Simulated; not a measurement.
**CH2Al (quartet): one geometry, many settings at scale of all distances = 1.291**

Aim: run CH2Al (quartet) at one geometry under a spread of methods and options, and see what each costs and gives.

Program: an electronic-structure code, Gaussian basis. Level of theory: the settings change from run to run. These are calculated values, not measurements.

13 further runs of the same task are left out: 10 that didn't finish, 3 set aside as unsound or not needed.

### Step 1. What is computed

The geometry derives from a PBE0/def2-TZVP stationary point (not a proven minimum). All distances are scaled together.

4 atoms, charge 0, spin multiplicity 4.

Atoms are counted from 1 here; the program's logs count them from 0.

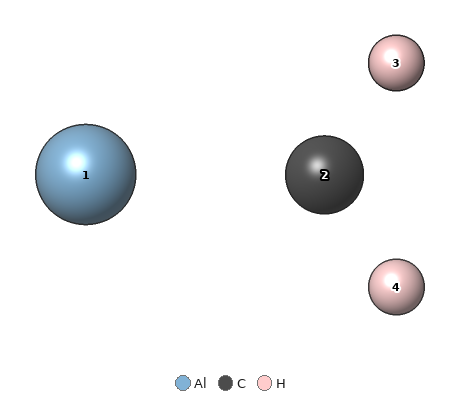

The geometry (aluminium light blue, carbon dark grey, hydrogen pink); atoms are numbered from 1 in the order of the file.

Geometry (Å):

```xyz
4
CH2Al
Al    0.0000    0.0000    0.8973
C     0.0000    0.0000   -1.6173
H     0.0000    1.1829   -2.3738
H     0.0000   -1.1829   -2.3738
```

### Step 2. CCSDT(Q) on ROHF/6-31G

File in.yaml:

```yaml
crystal:
  periodic: [false, false, false]
  atoms:
    - {symbol: Al, position_ang: [0.000000, 0.000000, 0.897294]}
    - {symbol: C, position_ang: [0.000000, 0.000000, -1.617318]}
    - {symbol: H, position_ang: [0.000000, 1.182948, -2.373780]}
    - {symbol: H, position_ang: [0.000000, -1.182948, -2.373780]}
basis:
  gaussian: {orbitals: 6-31G}
magnetization: {spin_polarized: false, initial_magnetization: 3}
correlation: {method: ccsdt_q, electrons: outside_noble_gas}
accuracy: high
```

The run is started by

```sh
$ dft run in.yaml --threads 1 --pin off --events-out ev --progress --plain --max-ram 2393MiB
```

What it wrote:

```text
Functional definition: HF
  name "HF"
  cite "Fock, Z. Phys. 61, 126 (1930) doi:10.1007/BF01340294"
  parent pbe
  exchange = exact_x
  correlation = 0
595 factors; integrals over basis functions are off by at most 3.7e-9 eV
mean field evaluation 1: about -7636.6318 eV, gradient 7.4e0 eV
mean field evaluation 2: about -7636.6328 eV, gradient 7.4e0 eV
mean field evaluation 4: about -7637.4295 eV, gradient 2.0e0 eV
mean field evaluation 8: about -7637.4848 eV, gradient 2.5e-1 eV
mean field evaluation 16: about -7637.4889 eV, gradient 9.5e-8 eV
mean field evaluation 32: about -7637.3339 eV, gradient 3.2e-5 eV
mean field evaluation 64: about -7637.3519 eV, gradient 1.5e-1 eV
mean field evaluation 96: about -7636.0570 eV, gradient 7.1e-2 eV
mean field evaluation 128: about -7633.9192 eV, gradient 6.5e-3 eV
mean field evaluation 160: about -7633.9052 eV, gradient 3.3e0 eV
mean field evaluation 192: about -7633.2676 eV, gradient 1.7e1 eV
mean field evaluation 224: about -7632.7605 eV, gradient 6.3e-2 eV
mean field evaluation 256: about -7634.1106 eV, gradient 1.2e-3 eV
mean field evaluation 288: about -7633.5286 eV, gradient 9.4e-3 eV
mean field evaluation 320: about -7633.9406 eV, gradient 9.2e0 eV
mean field evaluation 352: about -7634.1107 eV, gradient 7.4e-2 eV
mean field -7637.48894401 eV, -280.6725418165 hartree, gradient 9.5e-8 eV, S^2 3.750000; 10 other end points of the search recorded, 0 dependent functions left out
mean field evaluation 384: about -7637.8103 eV, gradient 2.3e-1 eV
mean field evaluation 416: about -7637.6826 eV, gradient 8.8e-2 eV
determinant -7637.48894401 eV, -280.6725418165 hartree, with singles and doubles -7641.22527359 eV, -280.8098493958 hartree
determinant -7637.33388475 eV, -280.6668434939 hartree, with singles and doubles -7641.01246119 eV, -280.8020286845 hartree
determinant -7636.05716209 eV, -280.6199248012 hartree, with singles and doubles -7639.57901906 eV, -280.7493506580 hartree
determinant -7634.11063570 eV, -280.5483912760 hartree, with singles and doubles -7638.34479520 eV, -280.7039937676 hartree
determinant -7637.48894401 eV, -280.6725418165 hartree, with singles and doubles -7641.22249162 eV, -280.8097471603 hartree
determinant -7637.33388475 eV, -280.6668434939 hartree, with singles and doubles -7641.00916918 eV, -280.8019077054 hartree
mean field evaluation 448: about -7637.4885 eV, gradient 8.4e-2 eV
6 core orbitals not correlated: weight in the atoms' cores, before any rotation towards them, 1.000 or more for the frozen orbitals, at most 0.000 for the correlated occupied ones
reference -7637.48894401 eV, -280.6725418165 hartree; 6, 3 occupied and 14, 17 virtual orbitals, 595 factors
second order -2.57548887 eV of doubles, -0.10244000 eV of singles
cycle   1  -3.21234103 eV  change   -5.3e-1 eV  update   1.0e-1
cycle   2  -3.65836881 eV  change   -4.5e-1 eV  update   5.4e-2
cycle   3  -3.78279713 eV  change   -1.2e-1 eV  update   3.3e-2
cycle   4  -3.82181218 eV  change   -3.9e-2 eV  update   2.1e-2
cycle   5  -3.85501670 eV  change   -3.3e-2 eV  update   1.0e-2
cycle   6  -3.85830623 eV  change   -3.3e-3 eV  update   5.4e-3
cycle   7  -3.85272899 eV  change    5.6e-3 eV  update   2.8e-3
cycle   8  -3.85612049 eV  change   -3.4e-3 eV  update   1.6e-3
cycle   9  -3.85697747 eV  change   -8.6e-4 eV  update   8.8e-4
cycle  10  -3.85597112 eV  change    1.0e-3 eV  update   4.2e-4
cycle  11  -3.85623498 eV  change   -2.6e-4 eV  update   2.0e-4
cycle  12  -3.85631039 eV  change   -7.5e-5 eV  update   1.1e-4
cycle  13  -3.85640326 eV  change   -9.3e-5 eV  update   5.9e-5
cycle  14  -3.85639952 eV  change    3.7e-6 eV  update   3.4e-5
cycle  15  -3.85637575 eV  change    2.4e-5 eV  update   1.6e-5
cycle  16  -3.85637941 eV  change   -3.7e-6 eV  update   7.7e-6
cycle  17  -3.85638609 eV  change   -6.7e-6 eV  update   4.0e-6
cycle  18  -3.85638775 eV  change   -1.7e-6 eV  update   1.9e-6
cycle  19  -3.85638711 eV  change    6.4e-7 eV  update   8.2e-7
cycle  20  -3.85638598 eV  change    1.1e-6 eV  update   4.6e-7
cycle  21  -3.85638599 eV  change   -1.0e-8 eV  update   2.6e-7
cycle  22  -3.85638626 eV  change   -2.7e-7 eV  update   1.4e-7
cycle  23  -3.85638640 eV  change   -1.4e-7 eV  update   7.4e-8
cycle  24  -3.85638648 eV  change   -8.4e-8 eV  update   5.3e-8
cycle  25  -3.85638645 eV  change    3.3e-8 eV  update   4.2e-8
cycle  26  -3.85638647 eV  change   -1.9e-8 eV  update   2.5e-8
cycle  27  -3.85638645 eV  change    1.7e-8 eV  update   1.5e-8
cycle  28  -3.85638644 eV  change    1.0e-8 eV  update   6.1e-9
cycle  29  -3.85638644 eV  change    5.7e-9 eV  update   3.1e-9
cycle  30  -3.85638644 eV  change    1.7e-9 eV  update   1.5e-9
cycle  31  -3.85638644 eV  change  -3.0e-11 eV  update  7.4e-10
cycle  32  -3.85638644 eV  change  -7.7e-10 eV  update  3.7e-10
cycle  33  -3.85638644 eV  change  -3.1e-10 eV  update  1.9e-10
perturbative correction -0.00743218 eV, -0.0002731277 hartree
Total energy: -7641.35276263 eV, -280.8145345318 hartree
```

Wall time 3.7 s (1 thread of Intel Xeon 6975P-C, shared host).

From the report: correlation -3.8638 eV; T1 0.066; largest double amplitude 0.11.

### Step 3. BCCD(T) on ROHF/def2-SVP

Changes to in.yaml since step 2:

```diff
@@ -8,5 +8,6 @@
 basis:
-  gaussian: {orbitals: 6-31G}
+  gaussian: {orbitals: def2-SVP, point_charges: [{charge: 1.00, position_ang: [2.874, 0.376, -0.737]}]}
 magnetization: {spin_polarized: false, initial_magnetization: 3}
-correlation: {method: ccsdt_q, electrons: outside_noble_gas}
+correlation: {method: bccd_t, electrons: outside_noble_gas}
 accuracy: high
+output: {forces: true}
```

Same command.

What it wrote:

```text
Functional definition: HF
  name "HF"
  cite "Fock, Z. Phys. 61, 126 (1930) doi:10.1007/BF01340294"
  parent pbe
  exchange = exact_x
  correlation = 0
829 factors; integrals over basis functions are off by at most 3.8e-9 eV
mean field evaluation 1: about -7635.3316 eV, gradient 9.0e0 eV
mean field evaluation 2: about -7635.3348 eV, gradient 9.0e0 eV
mean field evaluation 4: about -7636.1140 eV, gradient 2.3e0 eV
mean field evaluation 8: about -7636.1572 eV, gradient 9.4e-2 eV
mean field evaluation 16: about -7636.1579 eV, gradient 1.6e-8 eV
mean field evaluation 32: about -7636.1579 eV, gradient 9.6e-4 eV
mean field evaluation 64: about -7636.1555 eV, gradient 1.6e-1 eV
mean field evaluation 96: about -7634.2035 eV, gradient 8.5e-1 eV
mean field evaluation 128: about -7632.5268 eV, gradient 7.4e-4 eV
mean field evaluation 160: about -7631.6471 eV, gradient 1.1e0 eV
mean field evaluation 192: about -7634.1368 eV, gradient 5.2e0 eV
mean field evaluation 224: about -7631.8092 eV, gradient 4.3e-1 eV
mean field evaluation 256: about -7632.5816 eV, gradient 2.4e0 eV
mean field evaluation 288: about -7631.0574 eV, gradient 5.0e-4 eV
mean field -7636.15788633 eV, -280.6236263488 hartree, gradient 1.6e-8 eV, S^2 3.750000; 9 other end points of the search recorded, 0 dependent functions left out
mean field evaluation 320: about -7636.5862 eV, gradient 3.4e-1 eV
determinant -7636.15788633 eV, -280.6236263488 hartree, with singles and doubles -7641.25913662 eV, -280.8110938392 hartree
determinant -7635.58551296 eV, -280.6025920154 hartree, with singles and doubles -7640.80152322 eV, -280.7942768571 hartree
determinant -7634.16645114 eV, -280.5504424556 hartree, with singles and doubles -7639.20000485 eV, -280.7354221425 hartree
determinant -7636.15788633 eV, -280.6236263488 hartree, with singles and doubles -7641.25828799 eV, -280.8110626529 hartree
determinant -7635.58551296 eV, -280.6025920154 hartree, with singles and doubles -7640.80061825 eV, -280.7942436000 hartree
mean field evaluation 352: about -7636.1578 eV, gradient 1.9e-2 eV
6 core orbitals not correlated: weight in the atoms' cores, before any rotation towards them, 1.000 or more for the frozen orbitals, at most 0.000 for the correlated occupied ones
reference -7636.15788633 eV, -280.6236263488 hartree; 6, 3 occupied and 30, 33 virtual orbitals, 829 factors
second order -3.97592416 eV of doubles, -0.19076346 eV of singles
cycle   1  -5.10786727 eV  change   -7.5e-3 eV  update   1.5e-2
cycle   2  -5.10111668 eV  change    6.8e-3 eV  update   6.5e-3
cycle   3  -5.09502378 eV  change    6.1e-3 eV  update   4.3e-3
cycle   4  -5.09228386 eV  change    2.7e-3 eV  update   2.2e-3
cycle   5  -5.09270480 eV  change   -4.2e-4 eV  update   9.5e-4
cycle   6  -5.09254202 eV  change    1.6e-4 eV  update   4.7e-4
cycle   7  -5.09258137 eV  change   -3.9e-5 eV  update   2.1e-4
cycle   8  -5.09260733 eV  change   -2.6e-5 eV  update   7.7e-5
cycle   9  -5.09261613 eV  change   -8.8e-6 eV  update   3.1e-5
cycle  10  -5.09261930 eV  change   -3.2e-6 eV  update   1.4e-5
cycle  11  -5.09262136 eV  change   -2.1e-6 eV  update   7.9e-6
cycle  12  -5.09262290 eV  change   -1.5e-6 eV  update   6.1e-6
cycle  13  -5.09262381 eV  change   -9.0e-7 eV  update   5.0e-6
cycle  14  -5.09262256 eV  change    1.3e-6 eV  update   4.1e-6
cycle  15  -5.09262268 eV  change   -1.3e-7 eV  update   2.9e-6
cycle  16  -5.09262217 eV  change    5.1e-7 eV  update   2.0e-6
cycle  17  -5.09262239 eV  change   -2.1e-7 eV  update   1.2e-6
cycle  18  -5.09262234 eV  change    4.7e-8 eV  update   5.7e-7
cycle  19  -5.09262252 eV  change   -1.8e-7 eV  update   3.0e-7
cycle  20  -5.09262251 eV  change    8.7e-9 eV  update   1.5e-7
cycle  21  -5.09262255 eV  change   -4.7e-8 eV  update   7.7e-8
cycle  22  -5.09262255 eV  change    1.2e-9 eV  update   4.6e-8
cycle  23  -5.09262248 eV  change    7.6e-8 eV  update   1.3e-7
cycle  24  -5.09262241 eV  change    6.5e-8 eV  update   5.9e-8
cycle  25  -5.09262237 eV  change    3.9e-8 eV  update   3.5e-8
cycle  26  -5.09262235 eV  change    1.8e-8 eV  update   1.7e-8
cycle  27  -5.09262235 eV  change    3.4e-9 eV  update   5.8e-9
cycle  28  -5.09262235 eV  change    1.8e-9 eV  update   2.5e-9
cycle  29  -5.09262235 eV  change   6.1e-10 eV  update   1.1e-9
perturbative correction -0.16694736 eV, -0.0061352022 hartree
the calculation of the forces begins
Total energy: -7641.41745603 eV, -280.8169119704 hartree
Atom 0 at     0.000000     0.000000     0.897294 Å, force     0.594612     0.076819    -1.592305 eV/Å
Atom 1 at     0.000000     0.000000    -1.617318 Å, force     0.360250    -0.024987    -4.077085 eV/Å
Atom 2 at     0.000000     1.182948    -2.373780 Å, force    -0.097167    -3.793686     2.641064 eV/Å
Atom 3 at     0.000000    -1.182948    -2.373780 Å, force    -0.137165     3.819656     2.667092 eV/Å
Dipole moment:    -0.508977    -0.081729     0.129815 e Å
```

Wall time 8 s (1 thread of Intel Xeon 6975P-C, shared host); peak memory 0.26 GiB.

From the report: correlation -5.2596 eV; largest double amplitude 0.09.

### Step 4. MRCISD+Q(9,6)/6-31G

File in.yaml:

```yaml
crystal:
  periodic: [false, false, false]
  atoms:
    - {symbol: Al, position_ang: [0.000000, 0.000000, 0.897294]}
    - {symbol: C, position_ang: [0.000000, 0.000000, -1.617318]}
    - {symbol: H, position_ang: [0.000000, 1.182948, -2.373780]}
    - {symbol: H, position_ang: [0.000000, -1.182948, -2.373780]}
basis:
  gaussian: {orbitals: 6-31G}
magnetization: {spin_polarized: false, initial_magnetization: 3}
hamiltonian: {pseudopotentials: {relativity: scalar}}
correlation: {method: fic_mrcisd_q, electrons: outside_noble_gas, active_space: {window: {electrons: 9, orbitals: 6}, states: [{multiplicity: 4, weights: [1, 1]}], root: 0}}
accuracy: high
```

Same command.

What it wrote:

```text
Functional definition: HF
  name "HF"
  cite "Fock, Z. Phys. 61, 126 (1930) doi:10.1007/BF01340294"
  parent pbe
  exchange = exact_x
  correlation = 0
595 factors; integrals over basis functions are off by at most 3.7e-9 eV
mean field evaluation 1: about -7647.8060 eV, gradient 7.4e0 eV
mean field evaluation 2: about -7647.8070 eV, gradient 7.4e0 eV
mean field evaluation 4: about -7648.6056 eV, gradient 2.0e0 eV
mean field evaluation 8: about -7648.6621 eV, gradient 2.5e-1 eV
mean field evaluation 16: about -7648.6658 eV, gradient 9.0e-8 eV
mean field evaluation 32: about -7648.5944 eV, gradient 2.8e-1 eV
mean field evaluation 64: about -7648.5108 eV, gradient 3.4e-2 eV
mean field -7648.66580713 eV, -281.0832839601 hartree, gradient 9.0e-8 eV, S^2 3.750000; 8 other end points of the search recorded, 0 dependent functions left out
reference -7648.66580713 eV, -281.0832839601 hartree; 12, 9 occupied and 14, 17 virtual orbitals, 595 factors
state -7648.54214124 eV, -281.0787393226 hartree
state -7645.25378670 eV, -280.9578945220 hartree
contracted CI cycle   1: correlation 0.00000000 eV, 0.0000000000 hartree, residual 1.22e1 eV
contracted CI cycle   2: correlation -3.17600126 eV, -0.1167158937 hartree, residual 3.35e0 eV
contracted CI cycle   3: correlation -3.49831964 eV, -0.1285608754 hartree, residual 1.20e0 eV
contracted CI cycle   4: correlation -3.53984301 eV, -0.1300868312 hartree, residual 3.18e-1 eV
contracted CI cycle   5: correlation -3.54278517 eV, -0.1301949535 hartree, residual 8.30e-2 eV
contracted CI cycle   6: correlation -3.54299553 eV, -0.1302026844 hartree, residual 2.33e-2 eV
contracted CI cycle   7: correlation -3.54301336 eV, -0.1302033393 hartree, residual 7.59e-3 eV
contracted CI cycle   8: correlation -3.54301545 eV, -0.1302034161 hartree, residual 2.53e-3 eV
contracted CI cycle   9: correlation -3.54301564 eV, -0.1302034233 hartree, residual 8.46e-4 eV
contracted CI cycle  10: correlation -3.54301566 eV, -0.1302034241 hartree, residual 3.15e-4 eV
contracted CI cycle  11: correlation -3.54301567 eV, -0.1302034242 hartree, residual 1.11e-4 eV
contracted CI cycle  12: correlation -3.54301567 eV, -0.1302034242 hartree, residual 3.79e-5 eV
contracted CI cycle  13: correlation -3.54301567 eV, -0.1302034242 hartree, residual 1.10e-5 eV
contracted CI cycle  14: correlation -3.54301567 eV, -0.1302034242 hartree, residual 3.18e-6 eV
state -7648.54214124 eV, -281.0787393226 hartree; corrected -7652.51534407 eV, -281.2247518334 hartree
contracted CI cycle   1: correlation 0.00000000 eV, 0.0000000000 hartree, residual 1.23e1 eV
contracted CI cycle   2: correlation -3.35928758 eV, -0.1234515416 hartree, residual 3.66e0 eV
contracted CI cycle   3: correlation -3.79022271 eV, -0.1392881156 hartree, residual 1.35e0 eV
contracted CI cycle   4: correlation -3.84915379 eV, -0.1414537928 hartree, residual 3.81e-1 eV
contracted CI cycle   5: correlation -3.85404539 eV, -0.1416335558 hartree, residual 1.17e-1 eV
contracted CI cycle   6: correlation -3.85466754 eV, -0.1416564193 hartree, residual 5.48e-2 eV
contracted CI cycle   7: correlation -3.85480274 eV, -0.1416613878 hartree, residual 2.57e-2 eV
contracted CI cycle   8: correlation -3.85482773 eV, -0.1416623061 hartree, residual 1.02e-2 eV
contracted CI cycle   9: correlation -3.85483115 eV, -0.1416624317 hartree, residual 3.81e-3 eV
contracted CI cycle  10: correlation -3.85483164 eV, -0.1416624499 hartree, residual 1.22e-3 eV
contracted CI cycle  11: correlation -3.85483169 eV, -0.1416624518 hartree, residual 3.93e-4 eV
contracted CI cycle  12: correlation -3.85483170 eV, -0.1416624520 hartree, residual 1.56e-4 eV
contracted CI cycle  13: correlation -3.85483170 eV, -0.1416624521 hartree, residual 6.22e-5 eV
contracted CI cycle  14: correlation -3.85483170 eV, -0.1416624521 hartree, residual 2.44e-5 eV
contracted CI cycle  15: correlation -3.85483170 eV, -0.1416624521 hartree, residual 8.46e-6 eV
contracted CI cycle  16: correlation -3.85483170 eV, -0.1416624521 hartree, residual 2.99e-6 eV
contracted CI cycle  17: correlation -3.85483170 eV, -0.1416624521 hartree, residual 1.06e-6 eV
contracted CI cycle  18: correlation -3.85483170 eV, -0.1416624521 hartree, residual 3.66e-7 eV
contracted CI cycle  19: correlation -3.85483170 eV, -0.1416624521 hartree, residual 1.22e-7 eV
state -7645.25378670 eV, -280.9578945220 hartree; corrected -7649.92767112 eV, -281.1296566065 hartree
Total energy: -7652.51534407 eV, -281.2247518334 hartree
Relativity: scalar
```

It took 0.96 s on 1 thread of Intel Xeon 6975P-C, shared host.

From the report: 6 determinants; active occupations (of the averaged states) 2.00, 2.00, 1.50, 1.50, 1.00, 1.00.

### Step 5. CASCI(7,5)/6-31G

File in.yaml:

```yaml
crystal:
  periodic: [false, false, false]
  atoms:
    - {symbol: Al, position_ang: [0.000000, 0.000000, 0.897294]}
    - {symbol: C, position_ang: [0.000000, 0.000000, -1.617318]}
    - {symbol: H, position_ang: [0.000000, 1.182948, -2.373780]}
    - {symbol: H, position_ang: [0.000000, -1.182948, -2.373780]}
basis:
  gaussian: {orbitals: 6-31G}
magnetization: {spin_polarized: false, initial_magnetization: 3}
correlation: {active_space: {window: {electrons: 7, orbitals: 5}, fixed_orbitals: true}}
scf: {lower_state_search: full}
```

Same command.

What it wrote:

```text
Functional definition: HF
  name "HF"
  cite "Fock, Z. Phys. 61, 126 (1930) doi:10.1007/BF01340294"
  parent pbe
  exchange = exact_x
  correlation = 0
329 factors; integrals over basis functions are off by at most 3.0e-4 eV
mean field evaluation 1: about -7636.6320 eV, gradient 7.4e0 eV
mean field evaluation 2: about -7636.6328 eV, gradient 7.4e0 eV
mean field evaluation 4: about -7637.4293 eV, gradient 2.0e0 eV
mean field evaluation 8: about -7637.4847 eV, gradient 2.5e-1 eV
mean field evaluation 16: about -7637.3518 eV, gradient 1.5e-1 eV
mean field evaluation 32: about -7637.4856 eV, gradient 1.2e-1 eV
mean field evaluation 64: about -7637.3338 eV, gradient 1.6e-6 eV
mean field evaluation 96: about -7637.4881 eV, gradient 2.2e-1 eV
mean field evaluation 128: about -7633.0232 eV, gradient 9.7e0 eV
mean field evaluation 160: about -7636.0571 eV, gradient 3.8e-3 eV
mean field -7637.48886259 eV, -280.6725388245 hartree, gradient 6.5e-6 eV, S^2 3.750000; 13 other end points of the search recorded, 0 dependent functions left out
reference -7637.48886259 eV, -280.6725388245 hartree; 12, 9 occupied and 14, 17 virtual orbitals, 329 factors
state -7637.49026561 eV, -280.6725903844 hartree
Total energy: -7637.49026561 eV, -280.6725903844 hartree
```

Wall time 0.3 s (1 thread of Intel Xeon 6975P-C, shared host).

From the report: 4 determinants; active occupations 2.00, 2.00, 1.00, 1.00, 1.00.

### Step 6. CASSCF(9,8)/6-31G

Changes to in.yaml since step 5:

```diff
@@ -10,3 +10,3 @@
 magnetization: {spin_polarized: false, initial_magnetization: 3}
-correlation: {active_space: {window: {electrons: 7, orbitals: 5}, fixed_orbitals: true}}
-scf: {lower_state_search: full}
+correlation: {active_space: {window: {electrons: 9, orbitals: 8}, states: [{multiplicity: 4, weights: [1, 1, 1]}]}}
+output: {forces: true}
```

Launched as before.

What it wrote:

```text
Functional definition: HF
  name "HF"
  cite "Fock, Z. Phys. 61, 126 (1930) doi:10.1007/BF01340294"
  parent pbe
  exchange = exact_x
  correlation = 0
567 factors; integrals over basis functions are off by at most 8.8e-8 eV
mean field evaluation 1: about -7636.6320 eV, gradient 7.4e0 eV
mean field evaluation 2: about -7636.6328 eV, gradient 7.4e0 eV
mean field evaluation 4: about -7637.4295 eV, gradient 2.0e0 eV
mean field evaluation 8: about -7637.4848 eV, gradient 2.5e-1 eV
mean field evaluation 16: about -7637.3519 eV, gradient 1.5e-1 eV
mean field evaluation 32: about -7637.4857 eV, gradient 1.2e-1 eV
mean field -7637.48894398 eV, -280.6725418153 hartree, gradient 6.5e-6 eV, S^2 3.750000; 6 other end points of the search recorded, 0 dependent functions left out
reference -7637.48894398 eV, -280.6725418153 hartree; 12, 9 occupied and 14, 17 virtual orbitals, 567 factors
state -7638.29424667 eV, -280.7021361435 hartree
state -7638.09197310 eV, -280.6947027266 hartree
state -7636.57782773 eV, -280.6390589106 hartree
the calculation of the forces begins
Total energy: -7637.65468250 eV, -280.6786325936 hartree
Atom 0 at     0.000000     0.000000     0.897294 Å, force    -0.000000    -0.000000     0.045407 eV/Å
Atom 1 at     0.000000     0.000000    -1.617318 Å, force    -0.000000     0.000000    -5.890169 eV/Å
Atom 2 at     0.000000     1.182948    -2.373780 Å, force     0.000000    -4.114340     2.922381 eV/Å
Atom 3 at     0.000000    -1.182948    -2.373780 Å, force     0.000000     4.114340     2.922381 eV/Å
Dipole moment:    -0.000000    -0.000000    -0.096861 e Å
```

Run time: 2 s. Hardware: 1 thread of Intel Xeon 6975P-C, shared host.

From the report: 1,568 determinants; active occupations (of the averaged states) 2.00, 2.00, 1.90, 1.01, 1.00, 0.37, 0.36, 0.36.

(Part 1 of 2 ends here.)
